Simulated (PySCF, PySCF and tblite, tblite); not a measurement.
# (CH3CH2)2CF2 (C5H10F2): conformers and averaged spectra, part 3 of 4

PySCF and tblite. Atoms count from 0. The steps go on from the part before.

## 9. Couplings, conformer 3: B3LYP/pcJ-1+6-31G*

Job settings and geometry (Å):

```
{"job": {"xc": "B3LYP", "basis": {"default": "6-31G*", "H": "pcJ-1", "F": "pcJ-1"}, "nuclei": ["H", "F", "P", "Si", "B"], "kind": "j"}, "charge": 0, "multiplicity": 1}
C      2.515149     0.070913     0.257564
C      1.297867     0.099403    -0.661356
C     -0.008279    -0.021230     0.122310
F      0.008957    -1.171201     0.864455
F     -0.079130     0.982724     1.049945
C     -1.261345     0.002798    -0.751756
C     -2.534607    -0.119173     0.079521
H      3.426510     0.157973    -0.327791
H      2.472453     0.895358     0.965094
H      2.543887    -0.862099     0.814965
H      1.339443    -0.729207    -1.369897
H      1.267188     1.036416    -1.219304
H     -1.262228     0.941187    -1.308233
H     -1.190428    -0.824498    -1.459530
H     -3.406701    -0.099173    -0.568481
H     -2.532570    -1.052892     0.636504
H     -2.603163     0.704731     0.785680
```

Log:

```text
coarse grid: 13808 points
cycle   1  E = -396.1784834950  dE =  5.842e-01  |g| = 8.038e-01  |ddm| = 3.174e+00
cycle   2  E = -396.0774138927  dE =  1.011e-01  |g| = 1.158e+00  |ddm| = 1.138e+00
cycle   3  E = -396.2971802466  dE = -2.198e-01  |g| = 9.804e-02  |ddm| = 6.533e-01
cycle   4  E = -396.2989674447  dE = -1.787e-03  |g| = 3.871e-02  |ddm| = 9.876e-02
cycle   5  E = -396.2992924345  dE = -3.250e-04  |g| = 4.847e-03  |ddm| = 3.162e-02
cycle   6  E = -396.2992972106  dE = -4.776e-06  |g| = 1.542e-03  |ddm| = 5.416e-03
final grid: 132968 points
cycle   7  E = -396.2798530582  dE = -1.100e-04  |g| = 8.977e-03  |ddm| = 2.462e-02
cycle   8  E = -396.2798407140  dE =  1.234e-05  |g| = 1.241e-02  |ddm| = 1.351e-02
cycle   9  E = -396.2798686324  dE = -2.792e-05  |g| = 9.961e-04  |ddm| = 7.784e-03
cycle  10  E = -396.2798687837  dE = -1.513e-07  |g| = 3.453e-04  |ddm| = 7.999e-04
cycle  11  E = -396.2798688085  dE = -2.483e-08  |g| = 2.904e-05  |ddm| = 2.396e-04
cycle  12  E = -396.2798688087  dE = -1.554e-10  |g| = 1.153e-05  |ddm| = 3.381e-05
converged SCF energy = -396.2798688087

Indirect spin-spin couplings (Hz)
  i      j    bonds     total        FC       PSO       DSO        SD
  3 F    4 F    2    204.010    53.377    76.438    -0.112    74.308
  3 F    7 H    4      0.946     1.623     0.655    -1.190    -0.142
  3 F    8 H    4     -0.520    -0.516     0.618    -0.328    -0.294
  3 F    9 H    4      1.403     1.653    -1.502     1.390    -0.138
  3 F   10 H    3      1.300    -0.051     1.603     0.103    -0.355
  3 F   11 H    3     27.416    29.208     0.272    -1.983    -0.080
  3 F   12 H    3     27.428    29.219     0.273    -1.983    -0.081
  3 F   13 H    3      1.298    -0.052     1.603     0.102    -0.354
  3 F   14 H    4      0.942     1.619     0.656    -1.191    -0.142
  3 F   15 H    4      1.396     1.644    -1.500     1.390    -0.137
  3 F   16 H    4     -0.520    -0.517     0.620    -0.328    -0.294
  4 F    7 H    4      0.962     1.639     0.656    -1.191    -0.142
  4 F    8 H    4      1.416     1.666    -1.501     1.389    -0.138
  4 F    9 H    4     -0.518    -0.515     0.616    -0.325    -0.294
  4 F   10 H    3     27.341    29.133     0.272    -1.983    -0.081
  4 F   11 H    3      1.253    -0.098     1.604     0.100    -0.353
  4 F   12 H    3      1.306    -0.044     1.604     0.101    -0.354
  4 F   13 H    3     27.364    29.155     0.272    -1.983    -0.081
  4 F   14 H    4      0.965     1.643     0.656    -1.191    -0.142
  4 F   15 H    4     -0.524    -0.520     0.614    -0.324    -0.294
  4 F   16 H    4      1.400     1.650    -1.505     1.392    -0.136
  7 H    8 H    2    -14.071   -13.530     2.025    -2.566         -
  7 H    9 H    2    -14.073   -13.532     2.025    -2.566         -
  7 H   10 H    3      3.836     3.956     0.240    -0.360         -
  7 H   11 H    3      3.829     3.950     0.240    -0.361         -
  7 H   12 H    5     -0.228    -0.004     0.613    -0.836         -
  7 H   13 H    5     -0.228    -0.004     0.613    -0.836         -
  7 H   15 H    6     -0.240     0.007     0.732    -0.979         -
  7 H   16 H    6     -0.240     0.007     0.732    -0.978         -
  8 H    9 H    2    -13.930   -13.449     1.799    -2.280         -
  8 H   10 H    3     14.591    15.499     1.780    -2.688         -
  8 H   11 H    3      3.900     3.997     0.132    -0.229         -
  8 H   12 H    5     -0.153     0.028     0.499    -0.680         -
  8 H   13 H    5     -0.313     0.032     0.913    -1.258         -
  8 H   14 H    6     -0.240     0.007     0.732    -0.978         -
  8 H   15 H    6     -0.177     0.003     0.663    -0.843         -
  9 H   10 H    3      3.901     3.997     0.132    -0.228         -
  9 H   11 H    3     14.579    15.488     1.780    -2.689         -
  9 H   12 H    5     -0.313     0.032     0.913    -1.258         -
  9 H   13 H    5     -0.153     0.028     0.500    -0.681         -
  9 H   14 H    6     -0.240     0.007     0.732    -0.978         -
  9 H   16 H    6     -0.177     0.003     0.663    -0.843         -
 10 H   11 H    2    -14.214   -13.904     1.605    -1.915         -
 10 H   13 H    4      1.218     0.712    -1.288     1.794         -
 10 H   14 H    5     -0.228    -0.004     0.613    -0.837         -
 10 H   15 H    5     -0.153     0.028     0.500    -0.682         -
 10 H   16 H    5     -0.314     0.032     0.913    -1.259         -
 11 H   12 H    4      1.222     0.715    -1.289     1.795         -
 11 H   14 H    5     -0.228    -0.004     0.613    -0.836         -
 11 H   15 H    5     -0.313     0.032     0.913    -1.259         -
 11 H   16 H    5     -0.153     0.028     0.498    -0.679         -
 12 H   13 H    2    -14.208   -13.898     1.606    -1.916         -
 12 H   14 H    3      3.828     3.948     0.240    -0.361         -
 12 H   15 H    3     14.575    15.484     1.780    -2.689         -
 12 H   16 H    3      3.910     4.005     0.130    -0.226         -
 13 H   14 H    3      3.833     3.953     0.241    -0.361         -
 13 H   15 H    3      3.891     3.988     0.133    -0.231         -
 13 H   16 H    3     14.586    15.494     1.780    -2.688         -
 14 H   15 H    2    -14.066   -13.525     2.025    -2.566         -
 14 H   16 H    2    -14.070   -13.529     2.024    -2.565         -
 15 H   16 H    2    -13.929   -13.448     1.799    -2.279         -
```

It took 37 s on 1 thread of Arm Neoverse V2, shared host; peak memory 1 GiB.

In short: HOMO -8.66 eV, LUMO 1.23 eV; dipole 2.20 D.

## 10. Boltzmann average: properties at PBE0/pcSseg-1 in acetonitrile

Job settings and geometry (Å):

```
{"job": {"study": "conf", "smiles": "CCC(F)(F)CC", "search": {"seed": 2470, "n_embed": 90, "ff_keep": 18, "window": 1.0, "nmax": 7, "temps": [200, 220, 250, 298.15, 600], "t_ref": 298.15, "order": 0.0005, "w0": 100.0}, "level": {"nmr": {"xc": "PBE0", "basis": "pcSseg-1", "solvent": "acetonitrile"}, "j": {"xc": "B3LYP", "basis": {"default": "6-31G*", "H": "pcJ-1", "F": "pcJ-1"}, "nuclei": ["H", "F", "P", "Si", "B"]}}, "kind": "conf"}, "charge": 0, "multiplicity": 1}
C      2.369066     0.450714     0.060381
C      0.960709     0.082958    -0.397046
C      0.064938    -0.293731     0.779432
F      0.666602    -1.284731     1.512673
F     -0.022157     0.761617     1.647138
C     -1.342192    -0.764377     0.415139
C     -2.158308     0.297093    -0.311706
H      2.832230    -0.388710     0.573103
H      2.980949     0.718992    -0.796700
H      2.333620     1.295960     0.743395
H      0.993316    -0.768070    -1.078996
H      0.503379     0.929933    -0.908572
H     -1.246776    -1.665704    -0.192153
H     -1.838051    -1.034709     1.350249
H     -2.154081     1.227140     0.251632
H     -1.763456     0.486582    -1.306515
H     -3.186788    -0.038928    -0.412575
```

Log:

```text
conformer  sym    E(xTB)   E(DFT)   G(298.15 K)  weight  dipole/D
    1     C1      0.390    0.318    0.000   0.5183    2.920
    2     C2      0.000    0.000    0.314   0.3050    3.025
    3     C2v     0.561    0.218    0.638   0.1767    2.823

mean shielding (ppm) by class
class atoms           200 K      220 K      250 K   298.15 K      600 K
  0 C  0,6          178.533    178.538    178.543    178.548    178.552
  1 C  1,5          153.566    153.555    153.543     153.53    153.518
  2 C  2             54.172     54.182     54.193     54.205     54.214
  3 F  3,4          307.401    307.456    307.516    307.578    307.635
  4 H  7,8,9         30.559     30.559     30.558     30.558     30.557
  5 H  10,11,12      29.709     29.709     29.709     29.709      29.71
```

It took 2.7 min on 1 thread of Arm Neoverse V2, shared host. This counts the runs that the step sums up.

The search (ETKDG and KDG, MMFF94s, GFN2-xTB) embedded 90 structures, kept 4 distinct ones after the force field and 4 after xTB; 3 were carried on (window 1.0 kcal/mol at the search's own energies). Energies: PBE0/pcSseg-1 in acetonitrile with D3(BJ).

Conformer by conformer (298 K):

| no. | group | mirror pair | ΔE xTB | ΔE DFT | ΔG | weight (%) | μ (D) | C0–C1–C2–F3 (°) | F3–C2–C5–C6 (°) | A, B, C (GHz) |
| --- | --- | --- | --- | --- | --- | --- | --- | --- | --- | --- |
| 1 | C1 | yes | 0.39 | 0.32 | 0.00 | 51.8 | 2.92 | -54 | 176 | 3.69, 1.92, 1.70 |
| 2 | C2 | yes | 0.00 | 0.00 | 0.31 | 30.5 | 3.02 | 66 | 178 | 2.80, 2.38, 1.78 |
| 3 | C2v | no | 0.56 | 0.22 | 0.64 | 17.7 | 2.82 | -57 | 57 | 4.83, 1.69, 1.67 |

Energies in kcal/mol. ΔG holds xTB vibrations and rotation, symmetry numbers and mirror pairs.

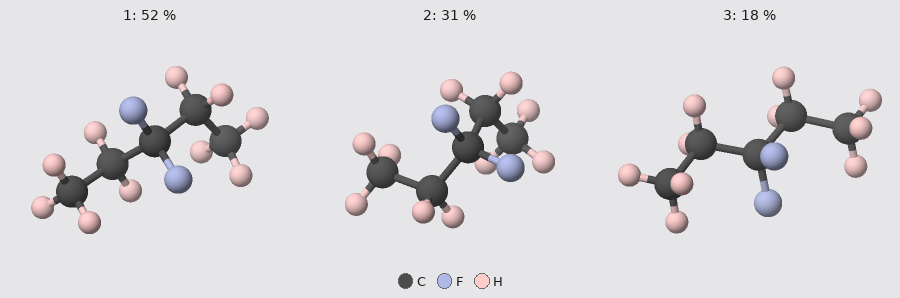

The conformers with their weights.

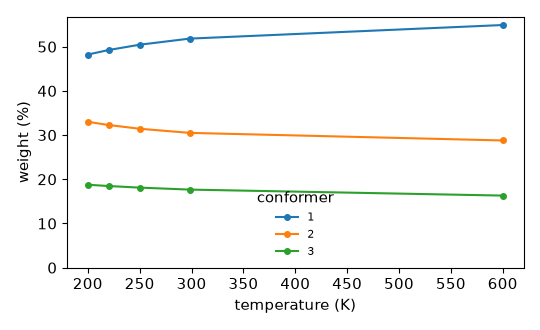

Weights against temperature.

Other ways of weighting, at the same temperature:

| scheme | 1 | 2 | 3 | mean μ (D) |
| --- | --- | --- | --- | --- |
| DFT free energy | 52 | 30 | 18 | 2.94 |
| DFT energy, symmetry counted | 46 | 40 | 14 | 2.95 |
| DFT energy alone | 26 | 44 | 30 | 2.94 |
| xTB energy, symmetry counted | 46 | 45 | 9 | 2.96 |
| xTB free energy | 53 | 35 | 11 | 2.95 |
| lowest conformer only | 100 | 0 | 0 | 2.92 |
| equal weights | 33 | 33 | 33 | 2.92 |
| conformers found from three starts alone | 75 | 0 | 25 | 2.90 |

Shifts against references run at the same level (13C TMS 187.9, 19F CFCl3 174.7, 1H TMS 31.69 ppm of shielding), by class of atoms, at 298 K:

| atoms | environment | no. 1 | no. 2 | no. 3 | average | measured |
| --- | --- | --- | --- | --- | --- | --- |
| C2 | fully substituted sp3 carbon bonded to 2 F | 133.4 | 135.6 | 131.1 | 133.7 | – |
| C1, C5 | sp3 CH2 | 34.7 | 32.4 | 36.7 | 34.3 | – |
| C0, C6 | methyl carbon | 9.2 | 10.3 | 8.0 | 9.3 | – |
| H10, H11, H12, H13 | hydrogen on an sp3 CH2 | 1.97 | 2.02 | 1.94 | 1.98 | – |
| H7, H8, H9 and 3 more | hydrogen on a methyl carbon | 1.14 | 1.07 | 1.20 | 1.13 | – |
| F3, F4 | fluorine of a CF2 group | -134.6 | -122.8 | -145.3 | -132.9 | -102.4 |

Measured: G. Saielli, R. Bini, A. Bagno, Computational 19F NMR. 2. Organic compounds, RSC Adv. 2014, ESI (exp. from Berger-Braun-Kalinowski 1994 and Everett 1995).

Couplings (Hz, B3LYP/pcJ-1+6-31G*; one pair named for each class), from conformers that hold 100 % of the weight:

| pair | bonds | no. 1 | no. 2 | no. 3 | average |
| --- | --- | --- | --- | --- | --- |
| F3–F4 | 2 | 216.2 | 229.7 | 204.0 | 218.2 |
| H10–H11 | 2 | -14.2 | -14.7 | -14.2 | -14.3 |
| H7–H8 | 2 | -14.1 | -14.1 | -14.0 | -14.1 |
| F3–H11 | 3 | 16.4 | 6.8 | 27.4 | 15.4 |
| F3–H10 | 3 | 10.2 | 18.3 | 1.3 | 11.1 |
| H7–H10 | 3 | 7.6 | 7.8 | 7.4 | 7.7 |

Effective distances for nuclear Overhauser effects, ⟨r⁻⁶⟩^(−1/6) over all pairs of two classes (Å): H7···H10 2.82.

## 11. Shieldings, conformer 1: B3LYP/pcSseg-1 in dimethylsulfoxide

Job settings and geometry (Å):

```
{"job": {"xc": "B3LYP", "basis": "pcSseg-1", "solvent": "dimethylsulfoxide", "kind": "nmr", "pop": false}, "charge": 0, "multiplicity": 1}
C      2.369066     0.450714     0.060381
C      0.960709     0.082958    -0.397046
C      0.064938    -0.293731     0.779432
F      0.666602    -1.284731     1.512673
F     -0.022157     0.761617     1.647138
C     -1.342192    -0.764377     0.415139
C     -2.158308     0.297093    -0.311706
H      2.832230    -0.388710     0.573103
H      2.980949     0.718992    -0.796700
H      2.333620     1.295960     0.743395
H      0.993316    -0.768070    -1.078996
H      0.503379     0.929933    -0.908572
H     -1.246776    -1.665704    -0.192153
H     -1.838051    -1.034709     1.350249
H     -2.154081     1.227140     0.251632
H     -1.763456     0.486582    -1.306515
H     -3.186788    -0.038928    -0.412575
```

Log:

```text
coarse grid: 13808 points
cycle   1  E = -396.0533019876  dE =  5.914e-01  |g| = 7.972e-01  |ddm| = 3.387e+00
cycle   2  E = -395.9563506109  dE =  9.695e-02  |g| = 1.135e+00  |ddm| = 1.082e+00
cycle   3  E = -396.1678139184  dE = -2.115e-01  |g| = 8.852e-02  |ddm| = 6.331e-01
cycle   4  E = -396.1692356893  dE = -1.422e-03  |g| = 3.684e-02  |ddm| = 8.419e-02
cycle   5  E = -396.1695226622  dE = -2.870e-04  |g| = 4.652e-03  |ddm| = 2.728e-02
cycle   6  E = -396.1695268302  dE = -4.168e-06  |g| = 1.662e-03  |ddm| = 4.616e-03
final grid: 132968 points
cycle   7  E = -396.2339113579  dE = -4.588e-05  |g| = 8.923e-03  |ddm| = 2.663e-02
cycle   8  E = -396.2338982744  dE =  1.308e-05  |g| = 1.257e-02  |ddm| = 1.374e-02
cycle   9  E = -396.2339265806  dE = -2.831e-05  |g| = 8.806e-04  |ddm| = 7.936e-03
cycle  10  E = -396.2339267121  dE = -1.315e-07  |g| = 2.354e-04  |ddm| = 6.360e-04
cycle  11  E = -396.2339267235  dE = -1.135e-08  |g| = 2.450e-05  |ddm| = 1.524e-04
cycle  12  E = -396.2339267236  dE = -1.025e-10  |g| = 9.901e-06  |ddm| = 2.397e-05
converged SCF energy = -396.2339267236

GIAO shielding tensors (ppm)
atom      isotropic    diamagn.    paramagn.     s11        s22        s33       span
  0 C      174.519     244.468     -69.949    167.869    171.817    183.870     16.001
  1 C      148.927     250.819    -101.892    135.766    144.892    166.122     30.356
  2 C       46.700     244.582    -197.882     27.513     48.315     64.271     36.759
  3 F      299.720     477.471    -177.751    189.919    336.377    372.863    182.944
  4 F      314.273     478.577    -164.304    207.709    350.994    384.117    176.407
  5 C      144.384     249.050    -104.666    128.309    137.121    167.722     39.413
  6 C      171.600     247.352     -75.751    163.292    169.134    182.375     19.082
  7 H       30.470      29.140       1.330     25.455     29.609     36.346     10.891
  8 H       30.709      27.973       2.736     26.075     28.005     38.049     11.974
  9 H       30.594      29.528       1.066     25.638     29.706     36.438     10.800
 10 H       30.011      32.450      -2.439     25.255     30.102     34.675      9.419
 11 H       29.666      33.185      -3.518     24.392     30.793     33.814      9.421
 12 H       29.882      31.417      -1.535     26.109     29.030     34.508      8.399
 13 H       29.678      30.022      -0.344     25.249     29.377     34.408      9.159
 14 H       30.738      30.711       0.027     26.202     30.059     35.953      9.752
 15 H       30.694      31.229      -0.535     26.051     30.008     36.021      9.971
 16 H       30.632      27.844       2.788     26.059     27.768     38.070     12.010
```

Run time: 16 s. Hardware: 1 thread of Arm Neoverse V2, shared host; peak memory 0.94 GiB.

This run: HOMO -8.69 eV, LUMO 1.41 eV; dipole 2.91 D.

## 12. Single-point energy, conformer 1: HSE06/6-311G** in dimethylsulfoxide

The job, as its differences from that of step 11:

```diff
@@ -1,2 +1,2 @@
-{"job": {"xc": "B3LYP", "basis": "pcSseg-1", "solvent": "dimethylsulfoxide", "kind": "nmr", "pop": false}, "charge": 0, "multiplicity": 1}
+{"job": {"xc": "HSE06", "basis": "6-311G**", "solvent": "dimethylsulfoxide", "kind": "sp"}, "charge": 0, "multiplicity": 1}
 C      2.369066     0.450714     0.060381
```

Log:

```text
coarse grid: 13808 points
cycle   1  E = -395.8573147114  dE =  5.986e-01  |g| = 7.686e-01  |ddm| = 2.968e+00
cycle   2  E = -395.7729895379  dE =  8.433e-02  |g| = 1.076e+00  |ddm| = 1.052e+00
cycle   3  E = -395.9641816583  dE = -1.912e-01  |g| = 8.485e-02  |ddm| = 6.253e-01
cycle   4  E = -395.9654201636  dE = -1.239e-03  |g| = 4.006e-02  |ddm| = 7.968e-02
cycle   5  E = -395.9657669046  dE = -3.467e-04  |g| = 4.925e-03  |ddm| = 2.862e-02
cycle   6  E = -395.9657714573  dE = -4.553e-06  |g| = 1.679e-03  |ddm| = 4.655e-03
final grid: 132968 points
cycle   7  E = -395.9738941919  dE = -7.453e-05  |g| = 1.178e-02  |ddm| = 4.071e-02
cycle   8  E = -395.9738715336  dE =  2.266e-05  |g| = 1.676e-02  |ddm| = 1.732e-02
cycle   9  E = -395.9739163822  dE = -4.485e-05  |g| = 9.381e-04  |ddm| = 1.021e-02
cycle  10  E = -395.9739165839  dE = -2.017e-07  |g| = 3.266e-04  |ddm| = 7.553e-04
cycle  11  E = -395.9739166081  dE = -2.418e-08  |g| = 3.183e-05  |ddm| = 2.168e-04
cycle  12  E = -395.9739166083  dE = -1.820e-10  |g| = 1.041e-05  |ddm| = 2.696e-05
converged SCF energy = -395.9739166083
```

It took 12 s on 1 thread of Arm Neoverse V2, shared host.

Key values: HOMO -8.42 eV, LUMO 1.33 eV; dipole 2.86 D.

(Part 3 of 4 ends here.)
